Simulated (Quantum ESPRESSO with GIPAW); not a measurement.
# ¹⁵N NMR spectrum of Si₃N₄, calculated

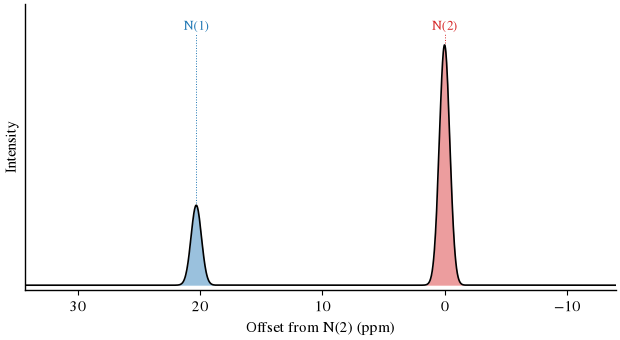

Si₃N₄ in the hexagonal space group P6₃/m. The magnetic shielding tensors come from a GIPAW calculation (PBEsol, Quantum ESPRESSO), after the atoms had been relaxed in the given cell. No reference is used here: the axis counts from the most shielded site, N(2). The spectrum is drawn from the tensors for spinning at 12.5 kHz in 18.8 T, with lines 1.0 ppm wide; couplings between nuclei are left out.

```
site          neighbours  atoms in the computed cell  offset (ppm)
N(1)  three Si at 1.73 Å                           2          20.3
N(2)  three Si at 1.74 Å                           6           0.0
```

Each line's area counts the atoms of its site, here 1 : 3 from left to right. The scale runs to the left, so the line farthest to the right belongs to the most shielded site, N(2).

Measured cost of this study's runs, whether or not they are used above (PBEsol, Si3N4, 14 atoms, k-mesh 3×3×7, cutoff 55 Ry), all on 8 MPI ranks of Arm Neoverse V2, shared host:

| program | run | wall time |
| --- | --- | --- |
| Quantum ESPRESSO's pw.x | SCF | 24 s |
| Quantum ESPRESSO's gipaw.x | NMR shieldings | 3.4 min |

Each time is that of one step. Some steps read the files of earlier runs, which need not all be listed here.

[This study's Quantum ESPRESSO runs used a patched development version (8.0dev).]
